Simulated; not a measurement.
## HgPt: single-point calculation

HgPt (2 atoms in the cell), computed with DFT PBE, scalar-relativistic, plane waves, PAW; levels and slopes on a dense k mesh at the converged density, no spin polarisation.

The structure derives from an entry of the Crystallography Open Database. Figures and captions count atoms from 1; the log counts them from 0 in places.

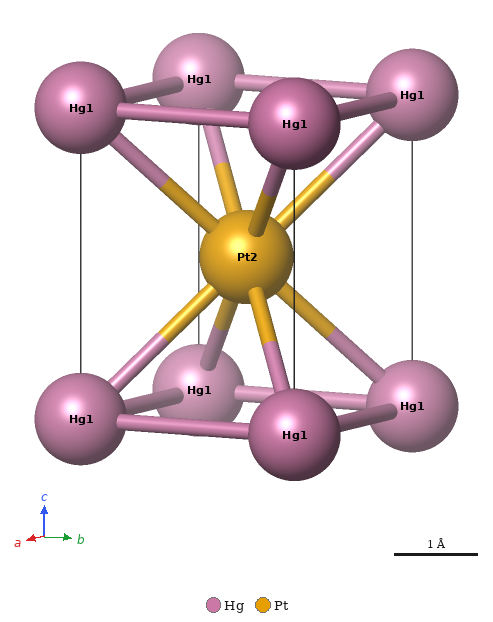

Figure 1. The input geometry (ball-and-stick view of the cell of the calculation, seen at an oblique angle; atoms are numbered from 1 in the order of the input). Near neighbours in the crystal (not all of them lie inside the picture): Hg has 4 Hg at 2.97 Å and 8 Pt at 2.84 Å; Pt has 8 Hg at 2.84 Å and 4 Pt at 2.97 Å.

Input file
```yaml
crystal:
  lattice:
    - [2.971, 0.0, 0.0]
    - [0.0, 2.971, 0.0]
    - [0.0, 0.0, 3.825]
  atoms:
    - { symbol: Hg, position: [0.0, 0.0, 0.0] }
    - { symbol: Pt, position: [0.5, 0.5, 0.5] }
basis:
  ecutwfc: 420
kpoints:
  mp_grid: { grid: [14, 14, 10] }
hamiltonian:
  xc: pbe
  pseudopotentials: { kind: paw }
scf:
  occupations: { method: gaussian, width: 0.05 }
output:
  forces: true
  eigenvalues: true
  eigenstates:
    nscf_kmesh: { grid: [26, 26, 20] }
    top_band: c6
    de_dk: true
    localisation: true
  stress: true
checkpoint:
  write: ck
  compress: false
  write_wavefunctions: false
  write_every: 100000
```

Launched with:
```bash
dft run input.yaml --threads 1 --pin off --max-ram 3072MiB --backend cpu --events-out ev --progress --plain --runs-dir out
```

Log
```
Engine: dft, aarch64-unknown-linux-gnu
Pseudopotentials: kind: paw
Pseudopotential: Hg, paw, valence charge 20, recommended cutoff 420 eV (normal), Hg.paw
Pseudopotential: Pt, paw, valence charge 18, recommended cutoff 420 eV (normal), Pt.paw
Functional definition: PBE
  parameter kappa = 0.804
  parameter beta = 0.06672455060314922
  exchange = pbe_x(kappa = kappa, mu = beta*pi^2/3)
  correlation = pbe_c(beta = beta)
Crystal: 2 atoms, lattice volume = 33.763 Å³
Basis set: ecut = 420 eV, 633 PW (Γ), exchange–correlation on 40×40×54 points (8 copies of the dense FFT grid, shifted against one another)
Bands: 23, of which v1, the nominal top of the filled ones, is band 19 counted from 1 (18 counted from 0)
Symmetry: 16 space group operations
Space group: P4/mmm (ITA 123), of the structure as read, at distance tolerance 3.2e-5 Å
k-points: 216 of 1960
Non-local potential: Hg, projectors of the file, l = 0: 3, l = 1: 2, l = 2: 2, l = 3: 1
Non-local potential: Pt, projectors of the file, l = 0: 3, l = 1: 2, l = 2: 2, l = 3: 1
PAW form: soft (Blöchl's): semilocal exchange-correlation on the pseudo side does not see the compensation charge
PAW one-centre angular grid: Hg, 590 points (default); XC on 64 Gauss nodes
PAW one-centre angular grid: Pt, 590 points (default); XC on 64 Gauss nodes
Initial density: superposition of atomic densities (neutral atoms: chi_scale 0, normalization atom), corrected by the library's trained network
Initial wavefunctions: pseudopotential atomic-orbital guess
Functional: x = pbe(κ = 0.804, μ = 0.2195149727645171), c = pbe(β = 0.06672455060314922)
SCF iter   1: F=—  HF=-26336.305638 eV  |F-HF|=—  |Δ(HF+E_count)|=         —  Δρ=5.21e-3  dr2=9.68e-3  ethr=1.77e-3  ⟨swp⟩=5.3  Hψ=19095  notcnv=0
preconditioner: auto → Kerker (q_TF=auto, 2.783 Å⁻¹)  [metal: Δε(μ)=0.034 eV  Ē_g=11.463 eV  σ=0.050 eV  W_gap=0.35  n_scr=14 (ndim 8)  ℏωp=30.0 eV  f_vac=0.000  D(μ)=0.63/eV (n_scr^D=2)]
SCF iter   2: F=—  HF=-26336.305624 eV  |F-HF|=—  |Δ(HF+E_count)|=   1.41e-5  Δρ=2.34e-3  dr2=1.92e-3  ethr=2.55e-5  ⟨swp⟩=2.2  Hψ=7891  notcnv=0
SCF iter   3: F=—  HF=-26336.305338 eV  |F-HF|=—  |Δ(HF+E_count)|=   2.86e-4  Δρ=7.28e-4  dr2=2.55e-4  ethr=5.05e-6  ⟨swp⟩=1.8  Hψ=5991  notcnv=0
SCF iter   4: F=—  HF=-26336.305274 eV  |F-HF|=—  |Δ(HF+E_count)|=   6.37e-5  Δρ=1.79e-4  dr2=1.66e-5  ethr=6.70e-7  ⟨swp⟩=2.6  Hψ=7587  notcnv=0
SCF iter   5: F=—  HF=-26336.305237 eV  |F-HF|=—  |Δ(HF+E_count)|=   3.69e-5  Δρ=4.17e-5  dr2=7.99e-7  ethr=4.36e-8  ⟨swp⟩=2.3  Hψ=6803  notcnv=0
SCF iter   6: F=—  HF=-26336.305239 eV  |F-HF|=—  |Δ(HF+E_count)|=   1.94e-6  Δρ=1.41e-5  dr2=7.88e-8  ethr=2.10e-9  ⟨swp⟩=2.4  Hψ=7833  notcnv=0
SCF iter   7: F=—  HF=-26336.305239 eV  |F-HF|=—  |Δ(HF+E_count)|=   9.86e-9  Δρ=4.52e-6  dr2=5.95e-9  ethr=2.07e-10  ⟨swp⟩=2.2  Hψ=7610  notcnv=0
SCF iter   8: F=—  HF=-26336.305239 eV  |F-HF|=—  |Δ(HF+E_count)|=  2.22e-10  Δρ=1.11e-6  dr2=2.97e-10  ethr=1.57e-11  ⟨swp⟩=2.5  Hψ=8013  notcnv=0
SCF iter   9: F=-26336.305239 eV  HF=-26336.305239 eV  |F-HF|=3.64e-12  |Δ(HF+E_count)|=  8.73e-11  Δρ=1.85e-7  dr2=8.44e-12  ethr=1.00e-12  ⟨swp⟩=4.4  Hψ=23006  notcnv=0
the search or the solves at the SCF's close seem to have found levels that the self-consistency loop had missed (the run counts 1). By its estimate they hold under 1e-12 electrons; where the run keeps them, the occupations were computed again with them
SCF 1 converged in 9 iterations: F = -26336.305239 eV  dr2 = 8.44e-12
  greatest PAW one-centre occupation: 1.000 electrons in one spin orbital (limit 2), on the Hg atom at site 0 (counted from 0), in its partial waves of l = 0
NSCF: frozen V_eff on 1155 k-points
SCF converged after 9 iterations
Free energy (F): -26336.305239 eV
Harris-Foulkes:  -26336.305239 eV  (|F-HF|=3.64e-12)
Internal energy: -26336.304569 eV  (E = F + TS)
E sigma→0 (E₀):  -26336.304904 eV
Entropy (-TS):   -0.000670 eV (-0.335 meV/atom)
Fermi energy:    21.468497 eV
--- Per-component energies (eV) ---
  E_band       = -422.451556
  E_kinetic    = 1244.960495
  E_local      = -3578.273654  (includes V_loc(G=0)·N_el)
  E_nonlocal   = 272.861621
  E_hartree    = 1466.619864
  E_xc         = -483.742024
  E_vxc        = -567.337523  (∫ρ·V_xc dr)
  E_paw        = -19397.839732  (= ΣΔE_a)
  E_vpaw       = -727.903248  (= ΣTr[D̂ρ^β])
  E_aug_tail   = 0.001156  (compensation charges beyond the density's cutoff)
  E_ewald      = -5860.892296
  E_smearing   = -0.000670  (= −TS)
  E_closure    = 0.000000  (closes the sum)
  Σ components = -26336.305239   (vs F -26336.305239, Δ=0.00e0)
--- Forces (eV/Å), atoms counted from 1 ---
  atom   1  Hg    -0.00000000     0.00000000     0.00000000
  atom   2  Pt    -0.00000000    -0.00000000     0.00000000
  max |Σ_I F_I| component: 6.71e-30 eV/Å
--- Stress (GPa, compression-positive) ---
       11.792130       0.000000       0.000000
        0.000000      11.792130       0.000000
        0.000000       0.000000      12.330307
  P = ⅓ Tr σ = 11.9715 GPa (119.715 kbar)
--- Band table (eV; the first three rows and the last of 216) ---
  k-point 0: bands = ["-93.8228", "-76.5180", "-42.2682", "-42.2682", "-42.2637", "-30.8073", "-30.7252", "-30.7252", "10.7574", "12.5736", "12.7628", "14.2857", "14.2857", "14.9288", "17.4602", "18.3608", "20.2077", "20.2077", "20.4692", "22.9694", "28.2031", "29.7114", "29.7114"]
  k-point 1: bands = ["-93.8228", "-76.5180", "-42.2682", "-42.2682", "-42.2638", "-30.8079", "-30.7252", "-30.7252", "10.8840", "12.5959", "12.8177", "14.3049", "14.3049", "14.9365", "17.4122", "18.2707", "20.0929", "20.0929", "20.4520", "22.1576", "29.2605", "30.0108", "30.0108"]
  k-point 2: bands = ["-93.8228", "-76.5180", "-42.2681", "-42.2681", "-42.2641", "-30.8097", "-30.7253", "-30.7253", "11.2476", "12.6558", "12.9802", "14.3570", "14.3570", "14.9569", "17.2856", "17.9385", "19.8070", "19.8070", "20.4070", "20.7257", "30.8499", "30.8499", "31.5003"]
  k-point 215: bands = ["-93.8197", "-76.5100", "-42.3188", "-42.3188", "-42.2556", "-30.8321", "-30.8321", "-30.7925", "12.9123", "13.4680", "13.4680", "14.8893", "15.7333", "16.4015", "16.9038", "16.9038", "19.6961", "21.3626", "23.1337", "26.4538", "27.3917", "27.3917", "27.4663"]
--- Fermi surface from the table of eigenstates, both spin states counted (twice the sheets' area in a run without spin) ---
  How far the three rows differ hints at the mesh's error and does not bound it.
  reading                E - E_F (eV)   area (Å⁻²)  resistivity times mean free path along x, y, z (Ω·m²), under one mean free path over the surface
  by tetrahedra               -0.0485       25.359  1.5300e-15  1.5300e-15  8.4656e-16
  by the states' slopes       -0.0554       25.189  1.5258e-15  1.5258e-15  8.6135e-16
  on every second point       -0.0352       24.884  1.5500e-15  1.5500e-15  8.6842e-16
```

Key numbers

- outcome: converged
- space group (tolerance 0.01 Å): P4/mmm (123)
- electrons treated: 38
- free energy: −26336.3052 eV
- Fermi energy: 21.468 eV
- pressure: 11.97 GPa
- largest force (length of the vector): under 0.001 eV/Å
- hardware: 1 thread of Arm Neoverse N1, 98 GiB of memory available, shared host
- wall time: 75 s
- peak memory: 0.67 GiB

Remarks

Spin–orbit coupling is left out, which matters for Hg and Pt. The cell is under a pressure of 12.0 GPa at this level, so it is not at its equilibrium volume.
